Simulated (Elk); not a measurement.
**Electronic structure of magnetic KTiS2**

Aim: the bands and densities of states of KTiS2 in the lowest state of several starts.

Calculated with Elk 11.2.3 (patched build); PBE with U = 2.70 eV, J = 0.90 eV on Ti d; all-electron APW+lo, Dirac cores, scalar-relativistic bands.

## Step 1: Set-up

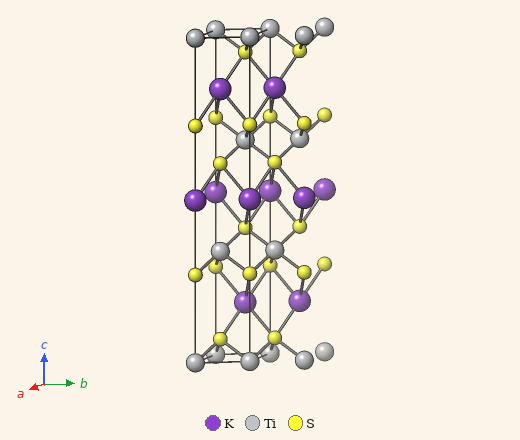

Start, viewed slightly off an axis; potassium purple, titanium light grey, sulfur yellow. 1×2×1 cells are drawn. This picture shows the conventional cell, with its axes. Bonds to atoms that aren't drawn are left out. Some periodic images of atoms are drawn too.

The cell comes from a database of computed structures and need not be the stable phase.

## Step 2: The magnetic state

Bands and densities of states are read from a converged potential, so the magnetic state comes first.

This is the lowest of the starts that converged (ferro +).

The last three numbers of an atom's line are a seed field in its sphere. It points against the wanted moment and shrinks by the factor reducebf each loop.

elk.in

```
tasks
  0
  33
  73

xctype
  20

rgkmax
  7.0

nempty
  12

swidth
  0.002

reducebf
  0.6

epsengy
  1e-05

maxscl
  100

lmaxi
  2

spinpol
  .true.

sppath
  './'

avec
  3.46061378413 1.99798629970 13.78908614460
  -3.46061378413 1.99798629970 13.78908614460
  0.00000000000 -3.99597259960 13.78908614460

atoms
  3
  'K.in'
  1
  0.5000000000 0.5000000000 0.5000000000   0.000000 0.000000 0.000000
  'Ti.in'
  1
  0.0000000000 0.0000000000 0.0000000000   0.000000 0.000000 -0.075000
  'S.in'
  2
  0.7294740000 0.7294740000 0.7294740000   0.000000 0.000000 0.000000
  0.2705260000 0.2705260000 0.2705260000   0.000000 0.000000 0.000000

ngridk
  6 6 6

dft+u
  1 1
  2 2 0.099223 0.033074

plot3d
  0 0 0
  1 0 0
  0 1 0
  0 0 1
  38 38 38
```

Launch:

```sh
OMP_NUM_THREADS=2 elk
```

Numbers of over 12 decimals in the logs are rounded to 6 here.

The program printed:

```text
Warning(gndstate): forces or DFT+U at lmaxo under 8 : 6
  [figures from our tests cut]: type lmaxo 8 and lmaxapw 10

--- INFO.OUT ---
┌─────────────────────────┐
│ Elk code version 11.2.3 │
└─────────────────────────┘

All units are atomic (Hartree, Bohr, etc.)

┌─────────────────────────────────────────────────┐
│ Ground-state run starting from atomic densities │
└─────────────────────────────────────────────────┘

Lattice vectors :
   3.460613784       1.997986300       13.78908614
  -3.460613784       1.997986300       13.78908614
   0.000000000      -3.995972600       13.78908614

Species : 1 (K)
 parameters loaded from : K.in
 name : potassium
 nuclear charge    :   -19.00000000
 electronic charge :    19.00000000
 atomic mass :    71271.84090
 muffin-tin radius :    2.400000000
 number of radial points in muffin-tin :    993
 inner part over the whole radius :   0.9891652203E-02
 number on inner part of muffin-tin    :    697
 approximate nuclear radius :   0.6514746337E-04
 number of mesh points to nuclear radius :    319
 atomic positions (lattice), magnetic fields (Cartesian) :
  1 :   0.00000000  0.00000000  0.00000000    0.00000000  0.00000000  0.00000000

Species : 2 (Ti)
 parameters loaded from : Ti.in
 name : titanium
 nuclear charge    :   -22.00000000
 electronic charge :    22.00000000
 atomic mass :    87256.20317
 muffin-tin radius :    2.400000000
 number of radial points in muffin-tin :    993
 inner part over the whole radius :   0.9985722337E-02
 number on inner part of muffin-tin    :    699
 approximate nuclear radius :   0.6805665174E-04
 number of mesh points to nuclear radius :    325
 atomic positions (lattice), magnetic fields (Cartesian) :
  1 :   0.50000000  0.50000000  0.50000000    0.00000000  0.00000000 -0.07500000

Species : 3 (S)
 parameters loaded from : S.in
 name : sulphur
 nuclear charge    :   -16.00000000
 electronic charge :    16.00000000
 atomic mass :    58450.91931
 muffin-tin radius :    2.200000000
 number of radial points in muffin-tin :    793
 inner part over the whole radius :   0.9890556315E-02
 number on inner part of muffin-tin    :    554
 approximate nuclear radius :   0.6195814986E-04
 number of mesh points to nuclear radius :    251
 atomic positions (lattice), magnetic fields (Cartesian) :
  1 :   0.22947400  0.22947400  0.22947400    0.00000000  0.00000000  0.00000000
  2 :  -0.22947400 -0.22947400 -0.22947400    0.00000000  0.00000000  0.00000000

Total number of atoms per unit cell :    4
Total muffin-tin volume :    205.0161478
 ratio of muffin-tin to unit cell volume :   0.3583898443

Spin treatment :
 spin-polarised
 global magnetic field (Cartesian) :    0.000000000       0.000000000       0.000000000
 collinear magnetisation in z-direction

Number of Bravais lattice symmetries :   12
Number of crystal symmetries         :   12
Crystal has inversion symmetry
Real symmetric eigensolver will be used

k-point grid :      6     6     6
k-point offset :    0.000000000       0.000000000       0.000000000
k-point set is reduced with full crystal symmetry group
Total number of k-points :       32

Muffin-tin radius times maximum |G+k| :    7.000000000
 using average radius
Maximum |G+k| for APW functions       :    3.043478261
Maximum (1/2)|G+k|²                   :    4.631379962
Maximum |G| for potential and density :    12.00000000
Constant for pseudocharge density :    7
 order of it for each species :   14  14  14
 order of it for pair densities of each species (exact exchange by exxq0 0: 14) :   11  11   8
Radial integration step length :    1

G-vector grid sizes :     56    56    56
Number of G-vectors :    16703

Maximum angular momentum used for
 APW functions            :    8
 outer part of muffin-tin :    6
 inner part of muffin-tin :    2

Number of empty states         :     48
Total number of valence states :    130
Total number of core states    :     40

Third-order local-orbitals added for an l without core states : T
Total number of local-orbitals :     36

Exchange-correlation functional :     20     0     0
 Perdew-Burke-Ernzerhof, Phys. Rev. Lett. 77, 3865 (1996)
 gradient requirement :    1
 generalised gradient approximation (GGA)

DFT+U calculation
 fully localised limit (FLL)
 see Phys. Rev. B 52, R5467 (1995)
 species : 2 (Ti), l = 2, U =   0.09922300, J =   0.03307400

Smearing type :    3
 Fermi-Dirac
Smearing width :   0.2000000000E-02
Effective electronic temperature (K) :    631.5500496

Mixing type :    3
 Broyden mixing, J. Phys. A: Math. Gen. 17, L317 (1984)

Kohn-Sham potential initialised from atomic data

┌──────────────────────────────┐
│ Self-consistent loop started │
└──────────────────────────────┘

┌─────────────────┐
│ Loop number : 1 │
└─────────────────┘

Energies :
 Fermi                       :     0.111644
 sum of occupied eigenvalues :     -1300.7196439520
 electron kinetic            :      2269.0340812063
 core electron kinetic       :      2140.3574013757
 Coulomb                     :     -4397.3792177494
 Coulomb potential           :     -3400.5272955861
 nuclear-nuclear             :     -347.76765101476
 electron-nuclear            :     -4707.5894763769
 Hartree                     :      657.97790964225
 Madelung                    :     -2697.1155699563
 xc potential                :     -169.19723292441
 xc effective B-field        :    -0.16360120822961E-01
 external B-field            :      0.000000
 exchange                    :     -123.97365900644
 correlation                 :     -2.974953
 DFT+U                       :     0.10693589843763E-01
 electron entropic           :    -0.56009754987660E-03
 total energy                :     -2255.2836154892
 (external B-field energy excluded from total)

Density of states at Fermi energy :    40.33504231
 (states/Hartree/unit cell)

Estimated indirect band gap :   0.3205742286E-02
 from k-point 9 to k-point 13
Estimated direct band gap   :   0.5171922970E-02
 at k-point 31

Charges :
 core                        :    40.00000000
 valence                     :    33.00000000
 interstitial                :    5.911593489
 muffin-tins (core leakage)
  species : 1 (K)
   atom 1                    :    17.56816976     ( -0.1019025309E-06)
  species : 2 (Ti)
   atom 1                    :    19.89585468     ( -0.2204142930E-06)
  species : 3 (S)
   atom 1                    :    14.81219103     (  0.6970434717E-04)
   atom 2                    :    14.81219103     (  0.6970434717E-04)
 total in muffin-tins        :    67.08840651
 total calculated charge     :    72.99866719
 total charge                :    73.00000000
 error                       :   0.1332809032E-02

Moments :
 interstitial                :   0.2062830316
 muffin-tins
  species : 1 (K)
   atom 1                    :   0.1103721182E-02
  species : 2 (Ti)
   atom 1                    :   0.8061691824
  species : 3 (S)
   atom 1                    :  -0.1903373091E-01
   atom 2                    :  -0.1903373091E-01
 total in muffin-tins        :   0.7692054417
 total moment                :   0.9754884733

[... earlier loops left out ...]

┌──────────────────┐
│ Loop number : 24 │
└──────────────────┘

Energies :
 Fermi                       :     0.210360
 sum of occupied eigenvalues :     -1293.2690270480
 electron kinetic            :      2270.2473428227
 core electron kinetic       :      2139.6951846565
 Coulomb                     :     -4397.7398708724
 Coulomb potential           :     -3399.1575070944
 nuclear-nuclear             :     -347.76765101476
 electron-nuclear            :     -4709.6314504031
 Hartree                     :      659.65923054546
 Madelung                    :     -2698.1611173252
 xc potential                :     -164.33832778536
 xc effective B-field        :    -0.20534998058920E-01
 external B-field            :      0.000000
 exchange                    :     -124.03273196681
 correlation                 :     -2.978571
 DFT+U                       :     0.17421800614125E-01
 electron entropic           :    -0.69166433833206E-03
 total energy                :     -2254.4871010833
 (external B-field energy excluded from total)

Density of states at Fermi energy :    54.33907641
 (states/Hartree/unit cell)

Estimated indirect band gap :   0.2884928346E-03
 from k-point 5 to k-point 28
Estimated direct band gap   :   0.8141021558E-02
 at k-point 31

Charges :
 core                        :    40.00000000
 valence                     :    33.00000000
 interstitial                :    5.960056420
 muffin-tins (core leakage)
  species : 1 (K)
   atom 1                    :    17.63147759     ( -0.1013978519E-06)
  species : 2 (Ti)
   atom 1                    :    20.20218971     ( -0.2204351812E-06)
  species : 3 (S)
   atom 1                    :    14.60313814     (  0.7074685955E-04)
   atom 2                    :    14.60313814     (  0.7074685955E-04)
 total in muffin-tins        :    67.03994358
 total calculated charge     :    72.99868378
 total charge                :    73.00000000
 error                       :   0.1316216600E-02

Moments :
 interstitial                :   0.2109834918
 muffin-tins
  species : 1 (K)
   atom 1                    :   0.1774136873E-02
  species : 2 (Ti)
   atom 1                    :   0.8339978064
  species : 3 (S)
   atom 1                    :  -0.2336382909E-01
   atom 2                    :  -0.2336382909E-01
 total in muffin-tins        :   0.7890442851
 total moment                :    1.000027777

┌──────────────────────────────┐
│ Self-consistent loop stopped │
└──────────────────────────────┘

Warning : forces or DFT+U at lmaxo under 8 : 6

Wrote STATE.OUT
```

It took 3.9 min on 2 threads of Arm Neoverse V2, shared host; peak memory 0.19 GiB.

Spin moment in the muffin-tin sphere by atom:

```csv
atom,spin moment in the muffin-tin sphere (μB)
K1,0.002
Ti2,0.834
S3,-0.023
S4,-0.023
```

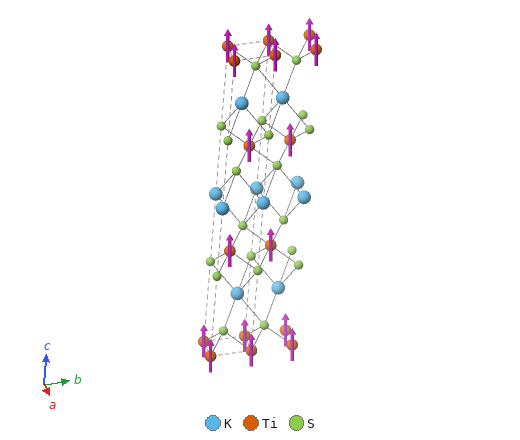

Spin moment in the muffin-tin sphere as arrows, the longest 0.834 μB. Up and down stand for the sign. Arrows give size and sign along the axis of quantisation, drawn up and down the page. Bonds to atoms that aren't drawn are left out. 1×2×1 conventional cells are drawn. Some periodic images of atoms are drawn too.

This step gave:

```
density of states at the Fermi level : 1.997 states/eV/cell
moment between the spheres           : 0.2110 μB
magnetization                        : 1.000 μB
final state                          : ferromagnetic
```

## Step 3: Levels along a path and on the mesh

The potential is kept. Point names follow a standard table for this cell's lattice and can differ from other conventions. The density of states is interpolated from the levels on the mesh (so its value at the Fermi level can differ from the smeared one of the ground-state run), and the bands are solved anew along a path of special points.

Changes to elk.in since step 2:

```diff
@@ -1,5 +1,5 @@
 tasks
-  0
-  33
-  73
+  10
+  20
+  15
 
@@ -47,3 +47,3 @@
   1
-  0.0000000000 0.0000000000 0.0000000000   0.000000 0.000000 -0.075000
+  0.0000000000 0.0000000000 0.0000000000   0.000000 0.000000 -0.000075
   'S.in'
@@ -60,7 +60,14 @@
 
-plot3d
-  0 0 0
-  1 0 0
-  0 1 0
-  0 0 1
-  38 38 38
+wplot
+  300 60 1
+  -0.35000 0.25000
+
+plot1d
+  7 84
+  0.00000000 0.00000000 0.00000000
+  0.50000000 0.50000000 0.50000000
+  0.81933673 0.18066327 0.50000000
+  0.50000000 -0.18066327 0.18066327
+  0.50000000 0.00000000 0.00000000
+  0.00000000 0.00000000 0.00000000
+  0.34033164 -0.34033164 0.00000000
```

Launch:

```sh
OMP_NUM_THREADS=2 elk
```

The program printed:

```text
┌─────────────────────────────────┐
│ Elk code version 11.2.3 started │
└─────────────────────────────────┘

Info(readinput): the functional depends on the density's gradient
 muffin-tin radial points multiplied by    2.00000
 (not where nrmtscf is given)

┌───────────────────┐
│ Current task : 10 │
└───────────────────┘

Info(findsymcrys): atomic basis shift (lattice) :
  0.5000000000      0.5000000000      0.5000000000
See GEOMETRY.OUT for new atomic positions

Info(writedos):
 Total density of states written to TDOS.OUT

 Partial density of states written to PDOS_Sss_Aaaaa.OUT
 for all species and atoms

 Spin-quantisation axis :    0.000000000       0.000000000       1.000000000

 Eigenvalues of a random matrix symmetrised with the site
 symmetries in the Yₗₘ basis written to ELMIREP.OUT for all
 species and atoms. Degenerate eigenvalues correspond to
 irreducible representations of each site symmetry group

 Interstitial density of states written to IDOS.OUT

 Fermi energy is at zero in plots

 DOS units are states/Hartree/unit cell

┌───────────────────┐
│ Current task : 20 │
└───────────────────┘

Info(bandstr):
 Band structure plot written to BAND.OUT

 Fermi energy is at zero in plot

 Vertex location lines written to BANDLINES.OUT

┌───────────────────┐
│ Current task : 15 │
└───────────────────┘

Info(writelsj):
 muffin-tin L, S and J expectation values written to LSJ.OUT

┌──────────────────┐
│ Elk code stopped │
└──────────────────┘
```

Wall time 52 s (2 threads); peak memory 0.27 GiB; 94 s of CPU time.

Electronic bands along the path, in eV, zero at the Fermi level; # counts the bands kept:

```
point     #5     #6     #7     #8    #9   #22   #23   #24
    Γ  -1.36  -1.36  -0.57  -0.57  0.41  1.00  1.22  1.22
    T  -1.45  -1.45  -0.56  -0.56  0.70  1.23  1.23  1.42
   H2  -3.25  -3.22   0.41   0.41  0.56  1.20  1.92  1.92
   H0  -3.25  -3.22   0.41   0.41  0.56  1.20  1.92  1.92
    L  -3.24  -2.73  -0.59   0.47  0.99  0.58  1.92  2.01
    Γ  -1.36  -1.36  -0.57  -0.57  0.41  1.00  1.22  1.22
   S0  -3.25  -3.22   0.40   0.47  0.53  1.20  1.92  1.93
```

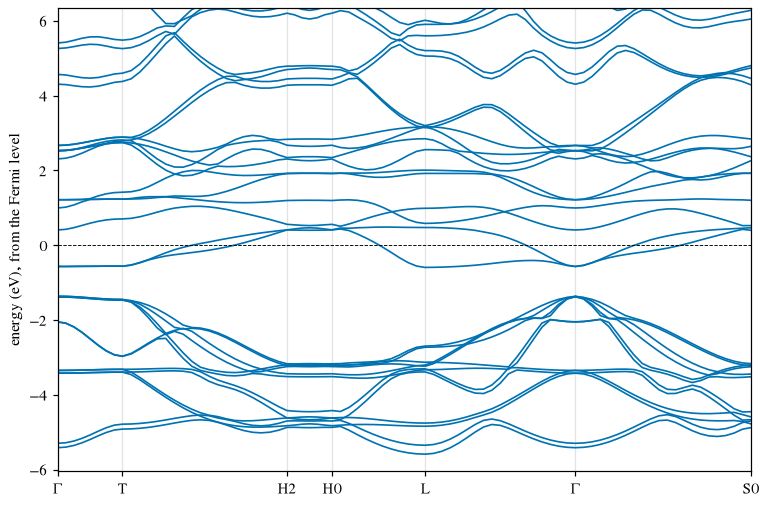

Electronic bands along the path.

The density of states has structure finer than the step of the table below, so its rows give means over 1 eV, whole bins alone (the curve runs from -9.52 to 6.75 eV). Peaks (eV: height): up -3.4: 4.24, 0.4: 3.72, 0.9: 4.53, 2.1: 4.07; down -4.6: 3.50, -3.3: 3.73, 1.9: 6.77, 2.7: 4.37; K1 p up -4.7: 0.0273, -3.8: 0.0258, 3.8: 0.0281, 4.7: 0.103; K1 p down -4.6: 0.0295, -3.6: 0.0282, 4.0: 0.0266, 4.8: 0.104; Ti2 d up 0.4: 2.94, 0.9: 3.55, 2.1: 2.46, 2.6: 2.29.

Table of density of states by energy, zero at the Fermi level; means over each step; 7 of 8 lines; values in states/eV/cell:

| energy (eV) | up | down | K1 p up | K1 p down | Ti2 d up | Ti2 d down | S3 p up |
| --- | --- | --- | --- | --- | --- | --- | --- |
| -7 | 0 | 0 | 0 | 0 | 0 | 0 | 0 |
| -6 | 0.0147 | 2.7e-4 | 4.7e-5 | 0 | 9.3e-4 | 1.3e-5 | 0.00293 |
| -5 | 1.67 | 1.51 | 0.0122 | 0.0109 | 0.0971 | 0.0609 | 0.358 |
| -4 | 1.29 | 1.28 | 0.0104 | 0.0113 | 0.166 | 0.124 | 0.298 |
| -3 | 2.41 | 2.48 | 0.0136 | 0.0144 | 0.298 | 0.259 | 0.623 |
| -2 | 0.603 | 0.728 | 0.00350 | 0.00413 | 0.0392 | 0.0243 | 0.175 |
| -1 | 0.0722 | 0.00120 | 3.6e-5 | 0 | 0.0477 | 1.0e-5 | 0.00210 |
| 0 | 1.88 | 0.00565 | 0.00157 | 5.1e-7 | 1.35 | 0.00306 | 0.0751 |
| 1 | 1.05 | 1.09 | 0.00145 | 0.00137 | 0.818 | 0.687 | 0.0284 |
| 2 | 1.43 | 2.26 | 0.00770 | 0.00597 | 0.868 | 1.62 | 0.0792 |
| 3 | 0.771 | 1.78 | 0.00686 | 0.00941 | 0.402 | 1.16 | 0.0446 |
| 4 | 0.896 | 0.895 | 0.0188 | 0.0160 | 0.0719 | 0.0991 | 0.0294 |
| 5 | 1.00 | 0.992 | 0.0333 | 0.0378 | 0.0400 | 0.0478 | 0.0258 |
| 6 | 1.47 | 1.25 | 0.0179 | 0.0142 | 0.0529 | 0.0568 | 0.0443 |

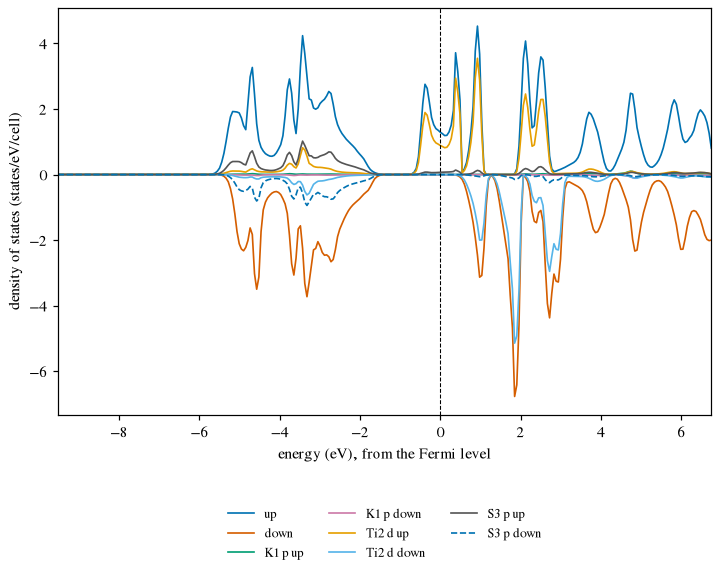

Density of states, plotted against energy. Down spins are drawn negative.

## Step 4: Outcome

| Quantity | Value |
| --- | --- |
| state | ferromagnetic |
| largest moment | 0.834 μB |

What this shows: Right at the Fermi level (the table gives means over its steps) the density of states is 1.3 states/eV a cell for spin up and 0 for spin down: one channel has a gap there. Within the window shown, the centres of the Ti2 d states of the two spins lie 0.98 eV apart, a rough measure of the splitting of the spins, to which the U adds. The state is the lowest of the starts that converged; no opposed start was among them. These are Kohn–Sham levels without spin–orbit coupling. With a GGA and lmaxo under 10 this build's totals carry angular errors that reach some ten meV an atom in oxides, so smaller differences are in doubt. Under a U a part-filled d shell can order its orbitals; no such lower state was searched for, and the cell's symmetry can forbid it.

[Logs and program files are shortened in this print: banners, set-up blocks, solver, clock and traceback lines can be left out without a mark of their own.]

[Logs are printed without paths, hosts, clocks, repeated set-up lines and the standing remarks that a program may print on its own settings, such as how far it seeks lower states.]

[Hosts, paths, dates, database ids (printed as entryN), source tags and the programs' standing remarks are cut or masked in the printed files.]

[Where a cell is said to come from a database of computed structures, the database is the Materials Project.]
